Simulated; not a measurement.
# H on the F site in MgF₂: how the atoms around it move

H on the F site in MgF₂, a crystal with space group P4₂/mnm: charge state −1, in a supercell of 72 atoms whose total spin moment was set to 1 μB. The atoms were relaxed with PBEsol.

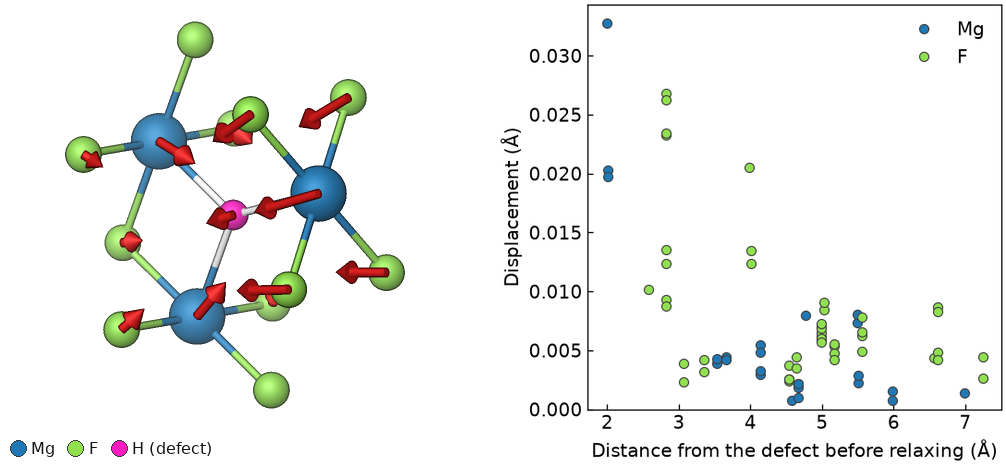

Left: the surroundings of the defect before relaxing, with arrows 46 times as long as the displacements. Right: how far each other atom moves.

The nearest neighbours of the H atom are three Mg. Their distance from it shrinks from 2.00 to 1.97 Å on average. The largest displacement of another atom is 0.03 Å; beyond 4.6 Å, half the shortest distance between a defect and its periodic image, no atom moves by more than 0.01 Å.

The run (relaxation of atoms, PBEsol, spin-polarised, Mg24HF47, 72 atoms, charge -1, k-mesh 1×1×1, cutoff 420 eV) took 2.9 min on 4 threads of Arm Neoverse N1, shared host.
